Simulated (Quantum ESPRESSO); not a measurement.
# Phonon dispersion of Na

Na, cubic, space group Im3̄m (No. 229), a = 4.054 Å. The phonons were computed with LDA in Quantum ESPRESSO by linear response on a 4 × 4 × 4 mesh of wavevectors (a plane-wave cutoff of 1320 eV and 12 × 12 × 12 k-points), at the computed lattice constants. The density of states is smoothed a little.

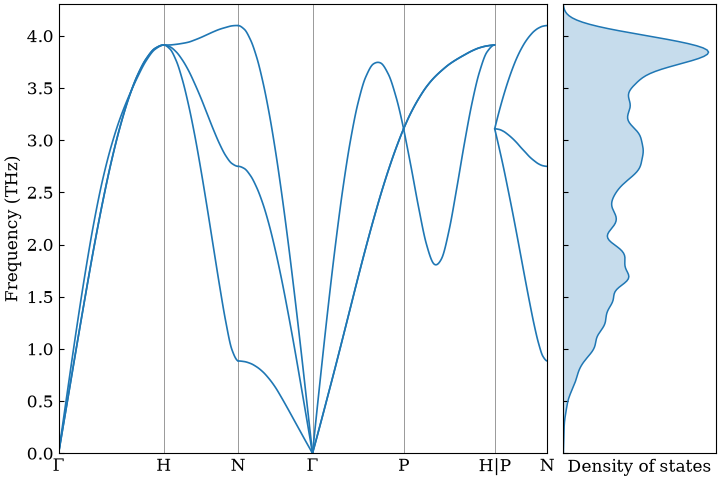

There is one atom in the primitive cell, so all three branches are acoustic. On the lines shown the spectrum ends at 4.10 THz, at N. The density of states peaks near 3.84 THz; half of all modes lie below 2.85 THz. The slopes of the acoustic branches next to Γ give speeds of sound towards H of 2.4 km/s for the two transverse waves and 2.9 km/s for the longitudinal one. Along Γ–P, for example, the two lowest branches coincide: they are the transverse acoustic pair, which reaches 3.11 THz at P. With these modes the heat capacity at 300 K is 98 % of the Dulong–Petit value.

Wall times in the study that this comes from, which may hold more runs than are used here (LDA, Na, 1 atom, k-mesh 12×12×12, cutoff 97 Ry), on shared hosts:

| program | run | q-mesh | hardware | wall time |
| --- | --- | --- | --- | --- |
| Quantum ESPRESSO's pw.x | SCF | – | 4 MPI ranks of Arm Neoverse V2 | 7.7 s |
| Quantum ESPRESSO's ph.x | phonons by linear response | 4×4×4 | 4 MPI ranks of Arm Neoverse V2 | 33 min |
| Quantum ESPRESSO's matdyn.x | phonon dispersion | 4×4×4 | 1 thread of Arm Neoverse V2 | 0.46 s |

Each time is that of one step. Some steps read the files of earlier runs, which need not all be listed here.

[This study's Quantum ESPRESSO runs used version 7.5.]
